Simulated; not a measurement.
# TlNiF3: one candidate structure

Where does TlNiF3 go from the start given, structure listed in a database for this formula (Pm-3m, No. 221)?

Computed with an electronic-structure code (DFT PBE, scalar-relativistic, plane waves, PAW, unless a step's input says otherwise).

### 1 Starting point

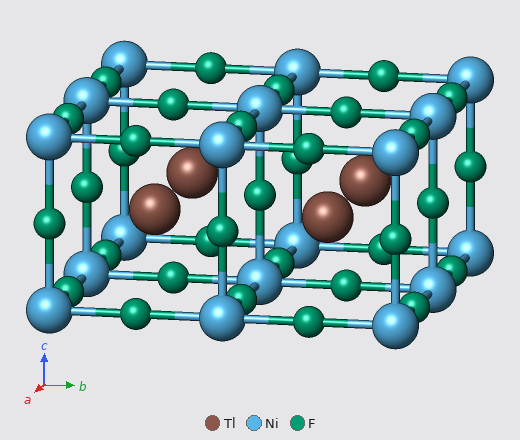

Start, viewed slightly off an axis; thallium brown, nickel blue, fluorine teal. 2×2×1 cells are drawn. Atoms on the faces are drawn again on the opposite ones.

Structure file:

```cif
data_structure
_symmetry_space_group_name_H-M 'Pm-3m'
_symmetry_Int_Tables_number 221
_cell_length_a 4.0874
_cell_length_b 4.0874
_cell_length_c 4.0874
_cell_angle_alpha 90.000
_cell_angle_beta 90.000
_cell_angle_gamma 90.000
_cell_volume 68.29
loop_
_atom_site_label
_atom_site_type_symbol
_atom_site_symmetry_multiplicity
_atom_site_Wyckoff_symbol
_atom_site_fract_x
_atom_site_fract_y
_atom_site_fract_z
_atom_site_occupancy
Tl1 Tl 1 b 0.50000 0.50000 0.50000 1
Ni1 Ni 1 a 0.00000 0.00000 0.00000 1
F1 F 3 d 0.50000 0.00000 0.00000 1
```

### 2 Probe: one point at the start

File input.yaml:

```yaml
crystal:
  lattice:
    - [4.0873575233, 0.0, 0.0]
    - [0.0, 4.0873575233, 0.0]
    - [0.0, 0.0, 4.0873575233]
  atoms:
    - { symbol: Tl, position: [0.5, 0.5, 0.5] }
    - { symbol: Ni, position: [0.0, 0.0, 0.0], spin: 2.0 }
    - { symbol: F, position: [0.5, 0.0, 0.0] }
    - { symbol: F, position: [0.0, 0.5, 0.0] }
    - { symbol: F, position: [0.0, 0.0, 0.5] }
basis:
  ecutwfc: 420
kpoints:
  mp_grid: { grid: [4, 4, 4] }
hamiltonian:
  xc: pbe
scf:
  occupations: { method: gaussian, width: 0.1 }
  lower_state_search: "off"
output:
  forces: true
  stress: true
  eigenvalues: true
  populations: true
magnetization:
  spin_polarized: true
```

Launch:

```sh
> dft run input.yaml --threads 1 --pin off --max-ram 2560MiB --backend cpu --events-out ev --progress --plain --runs-dir out
```

Standard output, cut to the lines that bear on the results:

```text
[...]
SCF converged after 13 iterations
Magnetization: 2.0000 μB (27.0000 up, 25.0000 down)
Absolute magnetization: 2.0287 μB (∫|ρ↑−ρ↓|, with the PAW one-centre terms)
Spin contamination: 0.0016 ħ² per cell (⟨S²⟩ above its minimum at these occupations)
Per-site moments (μB) at R_I (Å): [(-0.0007831742777495674, 1.1922067665169538), (1.6925890084541217, 0.8430174891806249), (0.07971275990555574, 0.8430174891806249), (0.07971275990555618, 0.8430174891806249), (0.0797127599055557, 0.8430174891806249)]
Free energy (F): -19709.108673 eV
[...]
E sigma→0 (E₀):  -19709.108673 eV
Entropy (-TS):   -0.000000 eV (-0.000 meV/atom)
Fermi energy:    7.810047 eV
[...]
--- Forces (eV/Å), atoms counted from 1 ---
  atom   1  Tl     0.00000000    -0.00000000    -0.00000000
  atom   2  Ni    -0.00000000     0.00000000     0.00000000
  atom   3  F     -0.00000000    -0.00000000    -0.00000000
  atom   4  F      0.00000000    -0.00000000    -0.00000000
  atom   5  F      0.00000000    -0.00000000     0.00000000
[...]
--- Stress (GPa, compression-positive) ---
        4.470531       0.000000      -0.000000
        0.000000       4.470531       0.000000
        0.000000       0.000000       4.470531
  P = ⅓ Tr σ = 4.4705 GPa (44.705 kbar)
--- Band table (eV; the first three rows and the last of 20) ---
[...]
--- Löwdin populations: 5 sites ---
  site symbol       q [e]    m [muB]
     0     Tl     12.5686    -0.0025
     1     Ni     16.6514     1.7091
     2      F      7.5522     0.0967
     3      F      7.5522     0.0967
     4      F      7.5522     0.0967
  spilling = 0.002374 (of n_electrons = 52.000000)
```

Run time: 4.9 s. Hardware: 1 thread of Arm Neoverse V2, shared host; peak memory 0.34 GiB.

Site by site:

| atom | moment in the atom's sphere (μB) | Löwdin electrons |
| --- | --- | --- |
| Tl1 | 0.00 | 12.57 |
| Ni2 | 1.69 | 16.65 |
| F3 | 0.08 | 7.55 |
| F4 | 0.08 | 7.55 |
| F5 | 0.08 | 7.55 |

Read-out: pressure 4.5 GPa, largest force 0.00 eV/Å, gap on this mesh 0.68 eV. Stress or forces are large, so a loose relaxation on a coarse mesh comes first.

### 3 Coarse relaxation

input.yaml, as its differences from that of step 2:

```diff
@@ -7,3 +7,3 @@
     - { symbol: Tl, position: [0.5, 0.5, 0.5] }
-    - { symbol: Ni, position: [0.0, 0.0, 0.0], spin: 2.0 }
+    - { symbol: Ni, position: [0.0, 0.0, 0.0], spin: 1.86 }
     - { symbol: F, position: [0.5, 0.0, 0.0] }
@@ -27 +27,6 @@
   spin_polarized: true
+relax:
+  adjacent_minimum: "off"
+  f_tol: 0.04
+  max_steps: 70
+  cell: { stress_tol: 0.4 }
```

Launch:

```sh
> dft run input.yaml --threads 1 --pin off --max-ram 2560MiB --backend cpu --events-out ev --progress --plain --runs-dir out
```

Standard output:

```text
Warning: RAYON_NUM_THREADS=1 ignored (pool sized by the plan → 1); use --threads N
Engine: dft, aarch64-unknown-linux-gnu
Pseudopotentials: kind: paw
Pseudopotential: Tl, paw, valence charge 13, recommended cutoff 420 eV (normal), Tl.paw
Pseudopotential: Ni, paw, valence charge 18, recommended cutoff 420 eV (normal), Ni.paw
Pseudopotential: F, paw, valence charge 7, recommended cutoff 420 eV (normal), F.paw
Functional definition: PBE
  parameter kappa = 0.804
  parameter beta = 0.06672455060314922
  exchange = pbe_x(kappa = kappa, mu = beta*pi^2/3)
  correlation = pbe_c(beta = beta)
Crystal: 5 atoms, lattice volume = 68.285 Å³
Basis set: ecut = 420 eV, 1357 PW (Γ), exchange–correlation on 60×60×60 points (8 copies of the dense FFT grid, shifted against one another)
Bands: 33, of which v1, the nominal top of the filled ones, is band 26 counted from 1 (25 counted from 0)
Symmetry: 48 space group operations
Space group: Pm-3m (ITA 221), of the structure as read, at distance tolerance 4.1e-5 Å
Magnetic group: BNS 221.92 (UNI 1594), of the structure as read, at distance tolerance 4.1e-5 Å
k-points: 10 of 64
Non-local potential: Tl, projectors of the file, l = 0: 2, l = 1: 2, l = 2: 2, l = 3: 1
Non-local potential: Ni, projectors of the file, l = 0: 3, l = 1: 2, l = 2: 3, l = 3: 1
Non-local potential: F, projectors of the file, l = 0: 2, l = 1: 2, l = 2: 1
PAW form: soft (Blöchl's): semilocal exchange-correlation on the pseudo side does not see the compensation charge
PAW one-centre angular grid: Tl, 590 points (default); XC on 64 Gauss nodes
PAW one-centre angular grid: Ni, 590 points (default); XC on 64 Gauss nodes
PAW one-centre angular grid: F, 110 points (default); XC on 64 Gauss nodes
Initial density: superposition of atomic densities (chi_scale 0.1, normalization cell, long waves kept (reshape's long-wave potential 0.05 eV rms))
Starting moments: Σ|m| = 1.86 μB on 1 of 5 sites
Initial wavefunctions: pseudopotential atomic-orbital guess
Functional: x = pbe(κ = 0.804, μ = 0.2195149727645171), c = pbe(β = 0.06672455060314922)
SCF iter   1: F=—  HF=-19726.387318 eV  |F-HF|=—  |Δ(HF+E_count)|=         —  Δρ=3.01e-1 (↑1.39e-1 ↓3.01e-1)  dr2=9.84e1  dr2_m=6.46e0  M=0.226 μB ∫|m|=0.235 μB  β_m=0.30  ethr=3.10e-3  ⟨swp⟩=6.2  Hψ=2631  notcnv=0
preconditioner: auto → Kerker (q_TF=auto, 2.607 Å⁻¹)  [metal: Δε(μ)=0.036 eV  Ē_g=15.331 eV  σ=0.100 eV  W_gap=0.20  n_scr=18 (ndim 8)  ℏωp=29.8 eV  f_vac=0.000  D(μ)=8.10/eV (n_scr^D=122)]
spin=Collinear: Kerker preconditioning applied to the charge; magnetization (m = ρ↑ − ρ↓) channel mixes plain (no charge-response kernel on spin).
SCF iter   2: F=—  HF=-19710.312181 eV  |F-HF|=—  |Δ(HF+E_count)|=    1.61e1  Δρ=5.31e-2 (↑5.07e-2 ↓5.31e-2)  dr2=3.30e0  dr2_m=3.93e-1  M=1.616 μB ∫|m|=1.621 μB  β_m=0.30  ethr=3.10e-3  ⟨swp⟩=3.9  Hψ=1686  notcnv=0  defer=41
SCF iter   3: F=—  HF=-19709.386813 eV  |F-HF|=—  |Δ(HF+E_count)|=   9.25e-1  Δρ=4.23e-2 (↑2.72e-2 ↓4.23e-2)  dr2=1.88e0  dr2_m=2.88e-1  M=1.650 μB ∫|m|=1.659 μB  β_m=0.30  ethr=3.10e-3  ⟨swp⟩=2.5  Hψ=1433  notcnv=0  defer=42
Mixer restart at iter 3: flushing history
spin-set hold released at iteration 3 (the charge has settled, or the pull on large starting moments outlasts its swing): the magnetisation degrees of freedom join the quasi-Newton model from the next iteration; the mixer history was flushed
SCF iter   4: F=—  HF=-19709.192153 eV  |F-HF|=—  |Δ(HF+E_count)|=   1.95e-1  Δρ=3.13e-2 (↑1.93e-2 ↓3.13e-2)  dr2=1.14e0  dr2_m=1.34e-1  M=1.663 μB ∫|m|=1.677 μB  β_m=0.65  ethr=3.10e-3  ⟨swp⟩=2.0  Hψ=884  notcnv=0  defer=42
SCF iter   5: F=—  HF=-19709.148906 eV  |F-HF|=—  |Δ(HF+E_count)|=   4.32e-2  Δρ=2.66e-2 (↑1.18e-2 ↓2.66e-2)  dr2=2.58e-1  dr2_m=2.06e-1  M=2.000 μB ∫|m|=2.022 μB  β_m=0.82  ethr=2.19e-3  ⟨swp⟩=2.1  Hψ=1121  notcnv=0  defer=42
SCF iter   6: F=—  HF=-19709.161051 eV  |F-HF|=—  |Δ(HF+E_count)|=   1.21e-2  Δρ=9.36e-3 (↑9.36e-3 ↓4.26e-3)  dr2=9.41e-2  dr2_m=9.97e-3  M=2.000 μB ∫|m|=2.026 μB  β_m=0.88  ethr=4.96e-4  ⟨swp⟩=2.0  Hψ=1404  notcnv=0  defer=42
SCF iter   7: F=—  HF=-19709.136852 eV  |F-HF|=—  |Δ(HF+E_count)|=   2.42e-2  Δρ=1.03e-2 (↑1.03e-2 ↓5.81e-3)  dr2=8.02e-2  dr2_m=1.54e-2  M=2.000 μB ∫|m|=2.035 μB  β_m=0.68  ethr=1.81e-4  ⟨swp⟩=2.4  Hψ=1289  notcnv=0  defer=42
SCF iter   8: F=—  HF=-19709.110252 eV  |F-HF|=—  |Δ(HF+E_count)|=   2.66e-2  Δρ=5.31e-3 (↑3.62e-3 ↓5.31e-3)  dr2=1.13e-2  dr2_m=1.08e-2  M=2.000 μB ∫|m|=2.032 μB  β_m=0.84  ethr=1.54e-4  ⟨swp⟩=2.0  Hψ=1370  notcnv=0  defer=42
SCF iter   9: F=—  HF=-19709.110604 eV  |F-HF|=—  |Δ(HF+E_count)|=   3.52e-4  Δρ=3.77e-3 (↑3.64e-3 ↓3.77e-3)  dr2=5.19e-3  dr2_m=7.28e-3  M=2.000 μB ∫|m|=2.028 μB  β_m=0.71  ethr=2.17e-5  ⟨swp⟩=2.0  Hψ=943  notcnv=0  defer=42
SCF iter  10: F=—  HF=-19709.109194 eV  |F-HF|=—  |Δ(HF+E_count)|=   1.41e-3  Δρ=2.68e-3 (↑2.49e-3 ↓2.68e-3)  dr2=7.56e-4  dr2_m=3.95e-3  M=2.000 μB ∫|m|=2.028 μB  β_m=0.86  ethr=9.98e-6  ⟨swp⟩=2.5  Hψ=964  notcnv=0  defer=42
SCF iter  11: F=—  HF=-19709.109479 eV  |F-HF|=—  |Δ(HF+E_count)|=   2.85e-4  Δρ=3.06e-4 (↑2.36e-4 ↓3.06e-4)  dr2=4.43e-5  dr2_m=3.91e-5  M=2.000 μB ∫|m|=2.030 μB  β_m=0.93  ethr=1.45e-6  ⟨swp⟩=2.1  Hψ=923  notcnv=0  defer=42
SCF iter  12: F=—  HF=-19709.108670 eV  |F-HF|=—  |Δ(HF+E_count)|=   8.09e-4  Δρ=1.19e-4 (↑5.46e-5 ↓1.19e-4)  dr2=8.55e-6  dr2_m=3.12e-6  M=2.000 μB ∫|m|=2.030 μB  β_m=0.96  ethr=8.52e-8  ⟨swp⟩=2.0  Hψ=1097  notcnv=0  defer=42
SCF iter  13: F=—  HF=-19709.108673 eV  |F-HF|=—  |Δ(HF+E_count)|=   2.50e-6  Δρ=1.48e-5 (↑1.48e-5 ↓9.78e-6)  dr2=1.72e-7  dr2_m=2.15e-8  M=2.000 μB ∫|m|=2.030 μB  β_m=0.98  ethr=1.64e-8  ⟨swp⟩=2.0  Hψ=958  notcnv=0  defer=42
SCF iter  14: F=-19709.108673 eV  HF=-19709.108673 eV  |F-HF|=2.54e-8  |Δ(HF+E_count)|=   1.90e-7  Δρ=3.59e-6 (↑3.59e-6 ↓3.47e-6)  dr2=2.12e-8  dr2_m=2.46e-10  M=2.000 μB ∫|m|=2.030 μB  ethr=1.92e-10  ⟨swp⟩=9.4  Hψ=2676  notcnv=0
SCF 1 converged in 14 iterations: F = -19709.108673 eV  dr2 = 2.12e-8
relax step   1: F+E_penalty+E_count = -19709.10867286 eV  Δ(F+E_penalty+E_count) = +0.000e0 eV  max|allowed force component| = 4.899e-29 eV/Å  Δτ_max = 0.0000 Å  P = +4.471 GPa  Ω = 68.285 Å³  (14 SCF iters, dr2 threshold 1.00e-7 eV, accepted)
[... 19 lines left out ...]
relax step   2: F+E_penalty+E_count = -19709.14141957 eV  Δ(F+E_penalty+E_count) = -3.275e-2 eV  max|allowed force component| = 1.951e-29 eV/Å  Δτ_max = 0.0000 Å  P = +1.272 GPa  Ω = 70.593 Å³  energy of the carried Pulay correction = -8.018e-3 eV  (9 SCF iters, dr2 threshold 5.00e-7 eV, accepted)
[... 12 lines left out ...]
relax step   3: F+E_penalty+E_count = -19709.14216300 eV  Δ(F+E_penalty+E_count) = -7.434e-4 eV  max|allowed force component| = 1.570e-29 eV/Å  Δτ_max = 0.0000 Å  P = +0.073 GPa  Ω = 71.555 Å³  energy of the carried Pulay correction = -1.128e-2 eV  (6 SCF iters, dr2 threshold 5.00e-7 eV, accepted)
[... 11 lines left out ...]
relax step   4: F+E_penalty+E_count = -19709.15720783 eV  Δ(F+E_penalty+E_count) = -1.504e-2 eV  max|allowed force component| = 8.914e-30 eV/Å  Δτ_max = 0.0000 Å  P = +0.454 GPa  Ω = 71.555 Å³  stress off target by 4.54e-1 GPa  SCF on the basis re-selected at this cell (its energy is not comparable with the rows above)  (6 SCF iters)
[... 12 lines left out ...]
relax step   5: F+E_penalty+E_count = -19709.15652933 eV  Δ(F+E_penalty+E_count) = +6.785e-4 eV  max|allowed force component| = 3.758e-29 eV/Å  Δτ_max = 0.0000 Å  P = +0.049 GPa  Ω = 71.924 Å³  energy of the carried Pulay correction = -1.257e-3 eV  (6 SCF iters, dr2 threshold 5.00e-7 eV, accepted)
[... 8 lines left out ...]
relax step   6: F+E_penalty+E_count = -19709.15708430 eV  Δ(F+E_penalty+E_count) = -5.550e-4 eV  max|allowed force component| = 4.849e-29 eV/Å  Δτ_max = 0.0000 Å  P = +0.063 GPa  Ω = 71.924 Å³  stress off target by 6.34e-2 GPa  SCF on the basis re-selected at this cell (its energy is not comparable with the rows above)  (4 SCF iters)
basis re-selected at this cell: Δ(F+E_penalty+E_count) = -5.550e-4 eV, ΔP = +0.015 GPa vs the last step (what re-selecting the basis moved, of the pressure what is left beyond the Pulay correction that the steps carried, after the strain that the cell walked since its last selection, with what the two solves' SCF thresholds leave and, on support functions, any second-order correction that the steps lacked; it is no measure of the basis error at this ecutwfc). This SCF's stress stands 6.34e-2 GPa from its target on what of the cell is left free (relax.cell.stress_tol is 4.00e-1 GPa) and its largest allowed force component is 4.85e-29 eV/Å (relax.f_tol is 4.00e-2 eV/Å): within both
SCF converged after 4 iterations
Magnetization: 2.0000 μB (27.0000 up, 25.0000 down)
Absolute magnetization: 2.0286 μB (∫|ρ↑−ρ↓|, with the PAW one-centre terms)
Spin contamination: 0.0016 ħ² per cell (⟨S²⟩ above its minimum at these occupations)
Per-site moments (μB) at R_I (Å): [(-0.0007807246398997821, 1.2130194588775114), (1.699503485776076, 0.8577342850835248), (0.07853308228558388, 0.8577342850835248), (0.07853308228558417, 0.8577342850835248), (0.07853308228558385, 0.8577342850835248)]
Free energy (F): -19709.157084 eV
Harris-Foulkes:  -19709.157084 eV  (|F-HF|=4.98e-9)
Internal energy: -19709.157084 eV  (E = F + TS)
E sigma→0 (E₀):  -19709.157084 eV
Entropy (-TS):   -0.000000 eV (-0.000 meV/atom)
Fermi energy:    6.971869 eV
--- Per-component energies (eV) ---
  E_band       = -546.231201
  E_kinetic    = 1222.091935
  E_local      = -7399.263718  (includes V_loc(G=0)·N_el)
  E_nonlocal   = 1183.115449
  E_hartree    = 2998.846681
  E_xc         = -551.533732
  E_vxc        = -553.115067  (∫ρ·V_xc dr)
  E_paw        = -12396.220899  (= ΣΔE_a)
  E_vpaw       = -996.760071  (= ΣTr[D̂ρ^β])
  E_aug_tail   = 0.007089  (compensation charges beyond the density's cutoff)
  E_ewald      = -4766.199889
  E_smearing   = -0.000000  (= −TS)
  E_closure    = -0.000000  (closes the sum)
  Σ components = -19709.157084   (vs F -19709.157084, Δ=0.00e0)
--- Forces (eV/Å), atoms counted from 1 ---
  atom   1  Tl     0.00000000     0.00000000     0.00000000
  atom   2  Ni    -0.00000000    -0.00000000    -0.00000000
  atom   3  F      0.00000000     0.00000000    -0.00000000
  atom   4  F     -0.00000000    -0.00000000    -0.00000000
  atom   5  F     -0.00000000     0.00000000     0.00000000
  max |Σ_I F_I| component: 9.41e-29 eV/Å
--- Stress (GPa, compression-positive) ---
        0.063448       0.000000      -0.000000
        0.000000       0.063448      -0.000000
       -0.000000      -0.000000       0.063448
  P = ⅓ Tr σ = 0.0634 GPa (0.634 kbar)
--- Band table (eV; the first three rows and the last of 20) ---
  k-point 0 ↑: bands = ["-97.6179", "-57.9896", "-57.9896", "-57.9896", "-15.7361", "-15.2040", "-15.2040", "-2.3807", "-2.3807", "-2.3007", "-2.3007", "-2.3007", "1.6967", "1.6967", "1.6967", "3.1939", "3.6813", "3.6813", "3.6813", "3.7008", "3.7008", "3.7008", "4.0388", "4.0388", "4.7774", "4.7774", "4.7774", "11.9306", "14.6006", "14.6006", "14.6006", "17.7705", "17.7705"]
[... 3 lines left out ...]
--- Relaxed structure (4 steps of the walk, 4 accepted, 2 SCFs on fresh bases) ---
  F+E_penalty+E_count = -19709.15708430 eV   max|allowed force component| = 4.849e-29 eV/Å   (the final SCF, on the basis selected at the relaxed cell)
  cell:  # Å, volume = 71.9244 Å³
    - [4.158711685253454, 1.2237679854960563e-34, -7.0617431294198645e-34]
    - [1.2237679854960563e-34, 4.158711685253454, 0.0]
    - [-5.7777898331617076e-34, 0.0, 4.158711685253454]
  atoms:
    - { symbol: Tl, position: [0.49999999999999994, 0.49999999999999994, 0.49999999999999994] }
    - { symbol: Ni, position: [-1.5706398191700947e-35, 1.3743098417791193e-36, 4.908249433629582e-38] }
    - { symbol: F, position: [0.49999999999999994, 8.834848982804527e-37, 5.3990743782782575e-37] }
    - { symbol: F, position: [-7.853199095908015e-36, 0.49999999999999994, 5.399074378349606e-37] }
    - { symbol: F, position: [-7.85319909589685e-36, 8.83484898255456e-37, 0.49999999999999994] }
--- Löwdin populations: 5 sites ---
  site symbol       q [e]    m [muB]
     0     Tl     12.5487    -0.0024
     1     Ni     16.6482     1.7168
     2      F      7.5596     0.0941
     3      F      7.5596     0.0941
     4      F      7.5596     0.0941
  spilling = 0.002390 (of n_electrons = 52.000000)
```

It took 21 s on 1 thread of Arm Neoverse V2, shared host; peak memory 0.35 GiB.

The steps of the relaxation:

| step | energy from step 1 (eV/cell) | largest force component (eV/Å) | pressure (GPa) | volume (Å³) |
| --- | --- | --- | --- | --- |
| 1 | 0.0000 | 0.0000 | 4.47 | 68.29 |
| 2 | -0.0327 | 0.0000 | 1.27 | 70.59 |
| 3 | -0.0335 | 0.0000 | 0.07 | 71.55 |
| 4 | -0.0485 | 0.0000 | 0.45 | 71.55 |
| 5 | -0.0479 | 0.0000 | 0.05 | 71.92 |
| 6 | -0.0484 | 0.0000 | 0.06 | 71.92 |

Step 1 is the start. Steps 4, 6 each repeat the geometry before them on a plane-wave basis chosen anew, so the energy can jump there without any move.

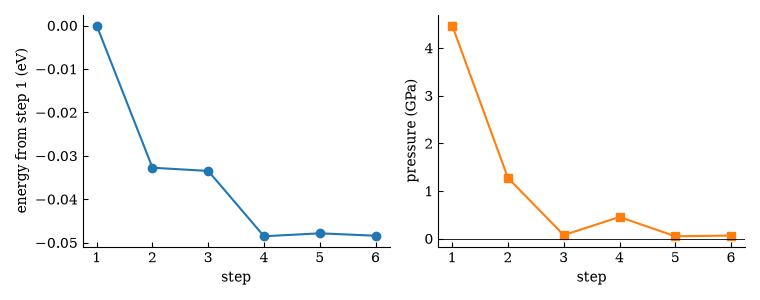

Energy and pressure along the relaxation.

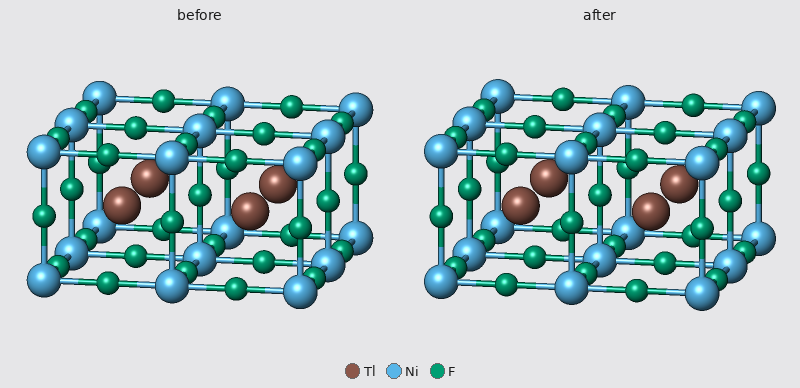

The structure before (left) and after (right) the relaxation, drawn at the same scale. The change is too small to see at this scale.

|  | before | after | change |
| --- | --- | --- | --- |
| a (Å) | 4.087 | 4.159 | +1.7 % |
| b (Å) | 4.087 | 4.159 | +1.7 % |
| c (Å) | 4.087 | 4.159 | +1.7 % |
| volume (Å³/atom) | 13.66 | 14.38 | +5.3 % |
| shortest distance (Å) | 2.044 | 2.079 | +1.7 % |
| space group (0.01 Å) | Pm-3m | Pm-3m | same |

Forces and stress were held to the start's 48 operations: a distortion of lower symmetry was not tested.

By site:

| atom | moment in the atom's sphere (μB) | Löwdin electrons |
| --- | --- | --- |
| Tl1 | 0.00 | 12.55 |
| Ni2 | 1.70 | 16.65 |
| F3 | 0.08 | 7.56 |
| F4 | 0.08 | 7.56 |
| F5 | 0.08 | 7.56 |

### 4 Full relaxation

File input.yaml:

```yaml
crystal:
  lattice:
    - [4.1587116853, 0.0, 0.0]
    - [0.0, 4.1587116853, 0.0]
    - [0.0, 0.0, 4.1587116853]
  atoms:
    - { symbol: Tl, position: [0.5, 0.5, 0.5] }
    - { symbol: Ni, position: [0.0, 0.0, 0.0], spin: 1.87 }
    - { symbol: F, position: [0.5, 0.0, 0.0] }
    - { symbol: F, position: [0.0, 0.5, 0.0] }
    - { symbol: F, position: [0.0, 0.0, 0.5] }
basis:
  ecutwfc: 420
kpoints:
  mp_grid: { grid: [8, 8, 8] }
hamiltonian:
  xc: pbe
scf:
  occupations: { method: gaussian, width: 0.02 }
output:
  forces: true
  stress: true
  eigenvalues: true
  populations: true
magnetization:
  spin_polarized: true
relax:
  adjacent_minimum: "off"
  f_tol: 0.01
  max_steps: 80
  cell: { stress_tol: 0.05 }
```

Launch:

```sh
> dft run input.yaml --threads 1 --pin off --max-ram 2560MiB --backend cpu --events-out ev --progress --plain --runs-dir out
```

Standard output, cut to the lines that bear on the results:

```text
Warning: RAYON_NUM_THREADS=1 ignored (pool sized by the plan → 1); use --threads N
[...]
[... 5 set-up lines as earlier in the session ...]
[...]
Crystal: 5 atoms, lattice volume = 71.924 Å³
Basis set: ecut = 420 eV, 1365 PW (Γ), exchange–correlation on 60×60×60 points (8 copies of the dense FFT grid, shifted against one another)
Bands: 33, of which v1, the nominal top of the filled ones, is band 26 counted from 1 (25 counted from 0)
[... 1 set-up line as earlier in the session ...]
Space group: Pm-3m (ITA 221), of the structure as read, at distance tolerance 4.2e-5 Å
[...]
  cell:  # Å, volume = 71.9574 Å³
    - [4.159347569981514, -2.0061770254033705e-35, 4.012354050806741e-36]
    - [-4.012354050806741e-36, 4.159347569981514, -4.012354050806741e-36]
    - [4.012354050806741e-36, -4.012354050806741e-36, 4.159347569981514]
  atoms:
    - { symbol: Tl, position: [0.5000000000000001, 0.5000000000000001, 0.5000000000000001] }
    - { symbol: Ni, position: [2.8265829414848942e-39, -1.6017303335081064e-39, -1.2248526079767875e-39] }
    - { symbol: F, position: [0.5000000000000001, -2.0728274904223276e-39, -2.8265829414845366e-40] }
    - { symbol: F, position: [2.8265829414847872e-39, 0.5000000000000001, -7.537554510627937e-40] }
    - { symbol: F, position: [4.7109715691415625e-39, -6.5953601967989226e-40, 0.5000000000000001] }
--- Löwdin populations: 5 sites ---
  site symbol       q [e]    m [muB]
     0     Tl     12.5490    -0.0025
     1     Ni     16.6487     1.7161
     2      F      7.5594     0.0943
     3      F      7.5594     0.0943
     4      F      7.5594     0.0943
  spilling = 0.002388 (of n_electrons = 52.000000)
```

It took 36 s on 1 thread of Arm Neoverse V2, shared host; peak memory 0.44 GiB.

Relaxation path:

| step | energy from step 1 (eV/cell) | largest force component (eV/Å) | pressure (GPa) | volume (Å³) |
| --- | --- | --- | --- | --- |
| 1 | 0.0000 | 0.0000 | 0.05 | 71.92 |
| 2 | 0.0001 | 0.0000 | 0.02 | 71.96 |
| 3 | 0.0000 | 0.0000 | 0.02 | 71.96 |

Step 1 is the start. Step 3 repeats the geometry before it on a plane-wave basis chosen anew for that cell, so its energy need not be comparable with the rows above.

|  | before | after | change |
| --- | --- | --- | --- |
| a (Å) | 4.159 | 4.159 | 0.0 % |
| b (Å) | 4.159 | 4.159 | 0.0 % |
| c (Å) | 4.159 | 4.159 | 0.0 % |
| volume (Å³/atom) | 14.38 | 14.39 | 0.0 % |
| shortest distance (Å) | 2.079 | 2.080 | 0.0 % |
| space group (0.01 Å) | Pm-3m | Pm-3m | same |

The run keeps the 48 symmetry operations of the start, so it could not have lowered the symmetry.

Site by site:

| atom | moment in the atom's sphere (μB) | Löwdin electrons |
| --- | --- | --- |
| Tl1 | 0.00 | 12.55 |
| Ni2 | 1.70 | 16.65 |
| F3 | 0.08 | 7.56 |
| F4 | 0.08 | 7.56 |
| F5 | 0.08 | 7.56 |

(Continued in part 2 of 2.)
